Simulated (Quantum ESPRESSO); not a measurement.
# X-ray absorption near the C K edge of LuC₂ with and without a core hole

LuC₂ (space group Immm, No. 71), with a = 3.556 Å, b = 4.674 Å and c = 4.863 Å. The nearest neighbour of the absorbing C atom is C at 1.31 Å. The C K edge was computed with LDA in Quantum ESPRESSO's XSpectra, from dipole transitions into the empty bands. Each line is drawn as a Lorentzian of 0.4 eV half width that widens to 1.75 eV at 25 eV.

Both curves are for the same site and scaled to the same mean over the first 20 eV, so a change of the whole doesn't show. Each counts energy from its own Fermi level.

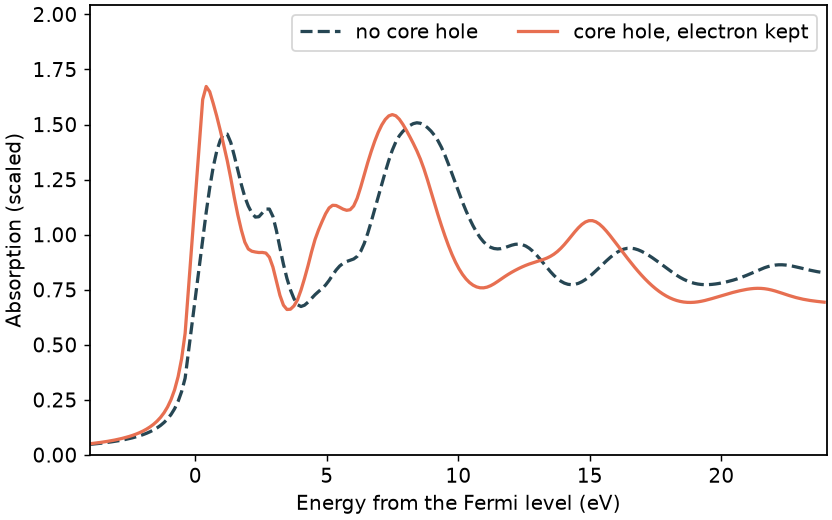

Point by point the curves differ by up to 38 % of the greatest height. A strong maximum moves from 1.1 to 0.4 eV. With holes 5.9 Å apart the shape may not be converged with the size of the cell. Whether LuC₂ takes this structure at room conditions isn't tested here.

What the underlying runs cost (LDA, LuC2, cutoff 43 Ry), all on 4 MPI ranks of Arm Neoverse V1, shared host:

| program | run | atoms | k-mesh | core hole | wall time |
| --- | --- | --- | --- | --- | --- |
| Quantum ESPRESSO's pw.x | SCF | 3 | 9×9×9 | – | 9.5 s |
| Quantum ESPRESSO's xspectra.x | absorption spectrum | 3 | 10×10×10 | – | 2.4 min |
| Quantum ESPRESSO's pw.x | SCF | 12 | 5×5×5 | XCH | 55 s |
| Quantum ESPRESSO's xspectra.x | absorption spectrum | 12 | 6×6×6 | XCH | 7.4 min |

Each time is that of one step. Some steps read the files of earlier runs, which need not all be listed here.

[This study's Quantum ESPRESSO runs used version 7.5.]
